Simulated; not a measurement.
# AlBH7NSi: single points with varied inputs

Aim: run AlBH7NSi under a spread of inputs, and see what each costs and gives.

Program: an electronic-structure code, Gaussian basis. Level of theory: the settings change from run to run. These are calculated values, not measurements.

## (1) The molecule

The geometry comes from an earlier relaxation with PBE0-D4 in a triple-zeta def2 set; it is a stationary point, not always the lowest conformer.

11 atoms, charge 0, spin multiplicity 1.

Atoms are counted from 1 here; the program's logs count them from 0.

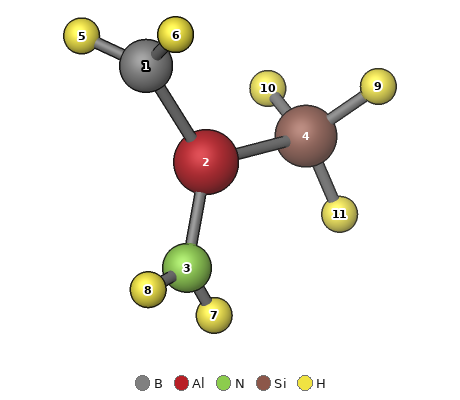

The structure; boron grey, aluminium red, nitrogen green, silicon brown, hydrogen yellow; atoms are numbered from 1 in the order of the file.

## (2) CAM-B3LYP/aug-pcseg-2

This run has charge +1, multiplicity 2, finite nuclei.

File in.yaml:

```yaml
crystal:
  periodic: [false, false, false]
  atoms:
    - {symbol: B, position_ang: [-1.581857, 1.632321, 0.525461]}
    - {symbol: Al, position_ang: [-0.089031, 0.126476, 0.393655]}
    - {symbol: N, position_ang: [0.698792, -0.523229, 1.843688]}
    - {symbol: Si, position_ang: [0.673282, -0.837913, -1.741268]}
    - {symbol: H, position_ang: [-2.752298, 1.381718, 0.612612]}
    - {symbol: H, position_ang: [-1.329390, 2.803905, 0.461209]}
    - {symbol: H, position_ang: [1.411151, -1.235667, 1.826463]}
    - {symbol: H, position_ang: [0.510597, -0.246418, 2.793721]}
    - {symbol: H, position_ang: [1.229927, 0.204288, -2.654395]}
    - {symbol: H, position_ang: [-0.443482, -1.493830, -2.484534]}
    - {symbol: H, position_ang: [1.737810, -1.868550, -1.556012]}
basis:
  gaussian: {orbitals: aug-pcseg-2, nuclear_model: gaussian}
total_charge: 1
magnetization: {spin_polarized: true, initial_magnetization: 1}
hamiltonian: {xc: {name: CAM-B3LYP}}
output: {forces: true}
```

The run is started by

```sh
> dft run in.yaml --threads 2 --pin off --events-out ev --progress --plain --max-ram 4352MiB
```

Log (excerpt; [...] marks lines left out):

```text
Functional definition: CAM-B3LYP
  name "CAM-B3LYP"
  cite "Yanai, Tew & Handy, Chem. Phys. Lett. 393, 51 (2004) doi:10.1016/j.cplett.2004.06.011"
  cite "Iikura, Tsuneda, Yanai & Hirao, J. Chem. Phys. 115, 3540 (2001) doi:10.1063/1.1383587"
  cite "Becke, Phys. Rev. A 38, 3098 (1988) doi:10.1103/PhysRevA.38.3098"
  cite "Lee, Yang & Parr, Phys. Rev. B 37, 785 (1988) doi:10.1103/PhysRevB.37.785"
  cite "Vosko, Wilk & Nusair, Can. J. Phys. 58, 1200 (1980) doi:10.1139/p80-159"
[...]
  # Exact exchange under (alpha + beta erf(omega r))/r, Becke's under what is left of 1/r.
[...]
1483 factors; their error is unknown
720 factors; integrals over basis functions are off by at most 2.5e-5 eV
[...]
mean field -16746.31516296 eV, -615.4157311787 hartree, gradient 2.7e-6 eV, S^2 0.769692; 2 other end points of the search recorded, 0 dependent functions left out
[...]
reference -16746.31533736 eV, -615.4157375876 hartree; 23, 22 occupied and 330, 331 virtual orbitals, 1483 factors
Total energy: -16746.31533736 eV, -615.4157375876 hartree
Atom 0 at    -1.581857     1.632321     0.525461 Å, force    -1.523274     1.483129    -0.492217 eV/Å
Atom 1 at    -0.089031     0.126476     0.393655 Å, force     0.867238    -0.675675     2.044339 eV/Å
Atom 2 at     0.698792    -0.523229     1.843688 Å, force    -0.521103     0.418462    -1.074692 eV/Å
Atom 3 at     0.673282    -0.837913    -1.741268 Å, force     0.578290    -0.830800    -2.649799 eV/Å
Atom 4 at    -2.752298     1.381718     0.612612 Å, force     0.483516    -0.589502     0.091399 eV/Å
Atom 5 at    -1.329390     2.803905     0.461209 Å, force     0.594683    -0.475751     0.080332 eV/Å
Atom 6 at     1.411151    -1.235667     1.826463 Å, force     0.073370    -0.063814     0.071227 eV/Å
Atom 7 at     0.510597    -0.246418     2.793721 Å, force     0.003796     0.004519     0.108655 eV/Å
Atom 8 at     1.229927     0.204288    -2.654395 Å, force    -0.206241     0.173081     0.575835 eV/Å
Atom 9 at    -0.443482    -1.493830    -2.484534 Å, force    -0.120441     0.262024     0.567650 eV/Å
Atom 10 at     1.737810    -1.868550    -1.556012 Å, force    -0.229832     0.294327     0.677272 eV/Å
Dipole moment:    -0.247486     0.254124     0.071915 e Å
```

It took 3.1 min on 2 threads of Arm Neoverse V1, shared host; peak memory 1.6 GiB.

Largest force 2.837 eV/Å, ⟨S²⟩ 0.770.

## (3) SVWN5/aug-cc-pVDZ

Set apart from the defaults: a point charge of 2.00 e beside it.

in.yaml, as its differences from that of step 2:

```diff
@@ -15,6 +15,3 @@
 basis:
-  gaussian: {orbitals: aug-pcseg-2, nuclear_model: gaussian}
-total_charge: 1
-magnetization: {spin_polarized: true, initial_magnetization: 1}
-hamiltonian: {xc: {name: CAM-B3LYP}}
-output: {forces: true}
+  gaussian: {orbitals: aug-cc-pVDZ, point_charges: [{charge: 2.00, position_ang: [6.496, -0.234, 0.170]}]}
+hamiltonian: {xc: {name: SVWN5}}
```

Launched as before.

Log:

```text
Functional definition: SVWN5
  name "SVWN5"
  cite "Dirac, Proc. Camb. Phil. Soc. 26, 376 (1930) doi:10.1017/S0305004100016108"
  cite "Slater, Phys. Rev. 81, 385 (1951) doi:10.1103/PhysRev.81.385"
  cite "Vosko, Wilk & Nusair, Can. J. Phys. 58, 1200 (1980) doi:10.1139/p80-159"
  exchange = slater_x
  correlation = vwn5_c
1540 factors; their error is unknown
mean field evaluation 1: about -16657.9311 eV, gradient 8.0e1 eV
mean field evaluation 2: about -16587.2615 eV, gradient 1.4e2 eV
mean field evaluation 4: about -16672.0727 eV, gradient 1.4e1 eV
mean field evaluation 8: about -16672.8425 eV, gradient 9.3e-2 eV
mean field evaluation 16: about -16672.7728 eV, gradient 6.4e-5 eV
mean field -16672.77282623 eV, -612.7131001525 hartree, gradient 6.4e-5 eV, S^2 0.000000; 0 other end points of the search recorded, 0 dependent functions left out
reference -16672.77293438 eV, -612.7131041270 hartree; 23, 23 occupied and 140, 140 virtual orbitals, 1540 factors
Total energy: -16672.77293438 eV, -612.7131041270 hartree
```

Run time: 2.2 s. Hardware: 2 threads of Arm Neoverse V1, shared host.

## (4) B2PLYP/aug-cc-pVDZ

Options: charge -1, multiplicity 2, density fitting with def2-universal-jkfit, high accuracy.

in.yaml, as its differences from that of step 3:

```diff
@@ -15,3 +15,7 @@
 basis:
-  gaussian: {orbitals: aug-cc-pVDZ, point_charges: [{charge: 2.00, position_ang: [6.496, -0.234, 0.170]}]}
-hamiltonian: {xc: {name: SVWN5}}
+  gaussian: {orbitals: aug-cc-pVDZ, fitting: {mean_field: def2-universal-jkfit}}
+total_charge: -1
+magnetization: {spin_polarized: true, initial_magnetization: 1}
+hamiltonian: {xc: {name: B2PLYP}}
+accuracy: high
+output: {forces: true}
```

Same command.

Log (excerpt; [...] marks lines left out):

```text
Functional definition: B2PLYP
  name "B2PLYP"
  cite "Grimme, J. Chem. Phys. 124, 034108 (2006) doi:10.1063/1.2148954"
  cite "Becke, Phys. Rev. A 38, 3098 (1988) doi:10.1103/PhysRevA.38.3098"
  cite "Lee, Yang & Parr, Phys. Rev. B 37, 785 (1988) doi:10.1103/PhysRevB.37.785"
[...]
534 factors; integrals over basis functions are off by at most 3.4e-1 eV
[...]
mean field -16741.72375136 eV, -615.2469999145 hartree, gradient 4.4e-8 eV, S^2 0.754242; 4 other end points of the search recorded, 0 dependent functions left out
12 core orbitals not correlated: weight in the atoms' cores, before any rotation towards them, 1.000 or more for the frozen orbitals, at most 0.000 for the correlated occupied ones
reference -16741.72377826 eV, -615.2470009029 hartree; 12, 11 occupied and 139, 140 virtual orbitals, 534 factors
second order -15.88794820 eV of doubles, -0.00000000 eV of singles
[...]
Atom 1 at    -0.089031     0.126476     0.393655 Å, force    -1.660103     1.608315    -0.571172 eV/Å
Atom 2 at     0.698792    -0.523229     1.843688 Å, force     0.815509    -0.769134     0.528828 eV/Å
Atom 3 at     0.673282    -0.837913    -1.741268 Å, force     0.042760     0.008778     0.498611 eV/Å
Atom 4 at    -2.752298     1.381718     0.612612 Å, force    -0.401043    -0.186411     0.031523 eV/Å
Atom 5 at    -1.329390     2.803905     0.461209 Å, force     0.185536     0.399992    -0.038130 eV/Å
Atom 6 at     1.411151    -1.235667     1.826463 Å, force     0.322556    -0.314379     0.102677 eV/Å
Atom 7 at     0.510597    -0.246418     2.793721 Å, force    -0.170617     0.190410     0.193786 eV/Å
Atom 8 at     1.229927     0.204288    -2.654395 Å, force     0.110716     0.042625    -0.188214 eV/Å
Atom 9 at    -0.443482    -1.493830    -2.484534 Å, force    -0.059324    -0.130478    -0.171874 eV/Å
Atom 10 at     1.737810    -1.868550    -1.556012 Å, force     0.291027    -0.318222    -0.306003 eV/Å
Dipole moment:     1.037144    -1.056169    -0.184997 e Å
```

Wall time 84 s (2 threads of Arm Neoverse V1, shared host); peak memory 0.57 GiB.

Largest force 2.381 eV/Å, ⟨S²⟩ 0.754.

## (5) CCSD/cc-pVDZ

This run has multiplicity 3, atoms shaken by 0.08 Å.

File in.yaml:

```yaml
crystal:
  periodic: [false, false, false]
  atoms:
    - {symbol: B, position_ang: [-1.479694, 1.721859, 0.443203]}
    - {symbol: Al, position_ang: [-0.086868, 0.085441, 0.307679]}
    - {symbol: N, position_ang: [0.682433, -0.550456, 1.857074]}
    - {symbol: Si, position_ang: [0.816713, -0.775029, -1.834602]}
    - {symbol: H, position_ang: [-2.680396, 1.362431, 0.542867]}
    - {symbol: H, position_ang: [-1.432045, 2.951689, 0.531541]}
    - {symbol: H, position_ang: [1.492532, -1.362406, 1.833226]}
    - {symbol: H, position_ang: [0.448228, -0.075788, 2.836324]}
    - {symbol: H, position_ang: [1.230981, 0.037162, -2.577605]}
    - {symbol: H, position_ang: [-0.473116, -1.521193, -2.434594]}
    - {symbol: H, position_ang: [1.817778, -1.729088, -1.485667]}
basis:
  gaussian: {orbitals: cc-pVDZ}
magnetization: {spin_polarized: true, initial_magnetization: 2}
hamiltonian: {xc: {name: HF}}
correlation: {method: ccsd}
```

Launched as before.

Log (excerpt; [...] marks lines left out):

```text
Functional definition: HF
  name "HF"
  cite "Fock, Z. Phys. 61, 126 (1930) doi:10.1007/BF01340294"
  parent pbe
[...]
939 factors; integrals over basis functions are off by at most 1.2e-3 eV
[...]
mean field -16704.30535916 eV, -613.8718993643 hartree, gradient 1.7e-6 eV, S^2 2.023177; 7 other end points of the search recorded, 0 dependent functions left out
determinant -16704.30535916 eV, -613.8718993643 hartree, with singles and doubles -16717.45635201 eV, -614.3551894376 hartree
determinant -16702.91351746 eV, -613.8207501252 hartree, with singles and doubles -16715.58483212 eV, -614.2864123501 hartree
determinant -16702.89171709 eV, -613.8199489764 hartree, with singles and doubles -16715.75495584 eV, -614.2926642814 hartree
determinant -16702.81962721 eV, -613.8172997221 hartree, with singles and doubles -16715.82558707 eV, -614.2952599313 hartree
determinant -16702.55009739 eV, -613.8073946839 hartree, with singles and doubles -16715.64827644 eV, -614.2887438859 hartree
determinant -16702.51940617 eV, -613.8062668026 hartree, with singles and doubles -16715.71188286 eV, -614.2910813786 hartree
determinant -16702.45305132 eV, -613.8038283069 hartree, with singles and doubles -16715.71803713 eV, -614.2913075439 hartree
determinant -16701.96518578 eV, -613.7858995786 hartree, with singles and doubles -16715.28233117 eV, -614.2752956453 hartree
12 core orbitals not correlated: weight in the atoms' cores, before any rotation towards them, 1.000 or more for the frozen orbitals, at most 0.000 for the correlated occupied ones
reference -16704.30535916 eV, -613.8718993643 hartree; 12, 10 occupied and 75, 77 virtual orbitals, 939 factors
second order -11.39914749 eV of doubles, -0.00000000 eV of singles
cycle   1  -13.15132002 eV  change   -3.3e-4 eV  update   2.4e-3
[...]
cycle  11  -13.15246296 eV  change   -1.5e-5 eV  update   5.6e-6
Total energy: -16717.45782212 eV, -614.3552434631 hartree
```

Run time: 65 s. Hardware: 2 threads of Arm Neoverse V1, shared host; peak memory 0.74 GiB.

⟨S²⟩ 2.023, T1 0.021.

## (6) PBE/x2c-TZVPPall

File in.yaml:

```yaml
crystal:
  periodic: [false, false, false]
  atoms:
    - {symbol: B, position_ang: [-1.581857, 1.632321, 0.525461]}
    - {symbol: Al, position_ang: [-0.089031, 0.126476, 0.393655]}
    - {symbol: N, position_ang: [0.698792, -0.523229, 1.843688]}
    - {symbol: Si, position_ang: [0.673282, -0.837913, -1.741268]}
    - {symbol: H, position_ang: [-2.752298, 1.381718, 0.612612]}
    - {symbol: H, position_ang: [-1.329390, 2.803905, 0.461209]}
    - {symbol: H, position_ang: [1.411151, -1.235667, 1.826463]}
    - {symbol: H, position_ang: [0.510597, -0.246418, 2.793721]}
    - {symbol: H, position_ang: [1.229927, 0.204288, -2.654395]}
    - {symbol: H, position_ang: [-0.443482, -1.493830, -2.484534]}
    - {symbol: H, position_ang: [1.737810, -1.868550, -1.556012]}
basis:
  gaussian: {orbitals: x2c-TZVPPall}
hamiltonian: {xc: {name: PBE}}
output: {forces: true}
```

The command is unchanged.

Log (excerpt; [...] marks lines left out):

```text
Functional definition: PBE
  name "PBE"
  cite "Perdew, Burke & Ernzerhof, Phys. Rev. Lett. 77, 3865 (1996) doi:10.1103/PhysRevLett.77.3865"
  parent pbe
[...]
1307 factors; their error is unknown
[...]
mean field -16774.20117715 eV, -616.4405232982 hartree, gradient 5.6e-5 eV, S^2 0.000000; 0 other end points of the search recorded, 0 dependent functions left out
[...]
reference -16774.20123023 eV, -616.4405252491 hartree; 23, 23 occupied and 221, 221 virtual orbitals, 1307 factors
Total energy: -16774.20123023 eV, -616.4405252491 hartree
Relativity: scalar
Atom 0 at    -1.581857     1.632321     0.525461 Å, force     0.074301    -0.069893     0.030536 eV/Å
Atom 1 at    -0.089031     0.126476     0.393655 Å, force    -0.164714     0.146927    -0.191334 eV/Å
Atom 2 at     0.698792    -0.523229     1.843688 Å, force    -0.039927     0.030042    -0.095107 eV/Å
Atom 3 at     0.673282    -0.837913    -1.741268 Å, force    -0.026716     0.033847     0.072809 eV/Å
Atom 4 at    -2.752298     1.381718     0.612612 Å, force    -0.124797    -0.027940    -0.005612 eV/Å
Atom 5 at    -1.329390     2.803905     0.461209 Å, force     0.026267     0.122379    -0.020588 eV/Å
Atom 6 at     1.411151    -1.235667     1.826463 Å, force     0.251558    -0.248341     0.022040 eV/Å
Atom 7 at     0.510597    -0.246418     2.793721 Å, force    -0.052864     0.085027     0.339281 eV/Å
Atom 8 at     1.229927     0.204288    -2.654395 Å, force     0.049407     0.084589    -0.086903 eV/Å
Atom 9 at    -0.443482    -1.493830    -2.484534 Å, force    -0.092231    -0.058866    -0.072893 eV/Å
Atom 10 at     1.737810    -1.868550    -1.556012 Å, force     0.099717    -0.097772     0.007770 eV/Å
Dipole moment:     0.049984    -0.016721     0.351737 e Å
```

Run time: 4.8 s. Hardware: 2 threads of Arm Neoverse V1, shared host; peak memory 0.29 GiB.

Largest force 0.354 eV/Å, dipole 1.71 D.

(Continued in part 2 of 2.)
